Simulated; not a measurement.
# Surface bands of Au(100)

A film of Au (space group Fm3̄m) with (100) faces, 8 atomic planes thick (a = 2.878 Å in the plane). The left map weighs each state by its share in the outer layers of one face and the vacuum above them, the right one by its share in a slice in the middle. Taken from a PBEsol calculation by the program (a plane-wave cutoff of 420 eV and 18 × 18 × 1 k-points). Zero is the Fermi level.

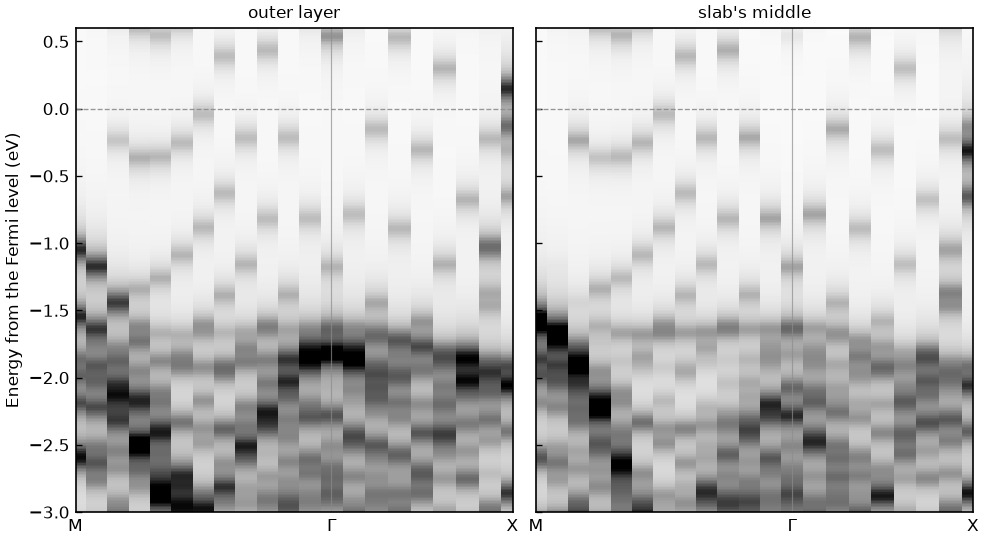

The most surface-bound level at the labelled points is the one at −1.05 eV at M, with 100 % of its weight in the two outer regions.

| point | energy (eV) | weight in the two outer regions (%) | weight in the middle region (%) |
| --- | --- | --- | --- |
| M | −1.05 | 100 | 0 |
| M | −1.54 | 100 | 0 |
| X | 0.15 | 99 | 0 |

That is how surface states and resonances show up in a slab. With only 8 planes, though, a film level with a node in the middle can look much the same. For comparison, half of all levels shown have more than 56 % of their weight in the outer regions and more than 32 % in the middle one. In a film of 8 planes other surface states can reach the middle too and so miss this list.

For this picture levels are drawn 140 meV wide (full width at half height), and joined by number between the computed points, so a crossing can look like a narrow gap; dark means much weight. Each panel has its own colour scale. Spin–orbit coupling is left out; it splits the Au 5d level in two, over 1 eV apart.

Measured cost: 27 s on 4 threads of Arm Neoverse V2, shared host (SCF, states at listed k-points, fields at the nuclei and DOS, PBEsol, Au, 8 atoms, k-mesh 18×18×1, cutoff 420 eV).
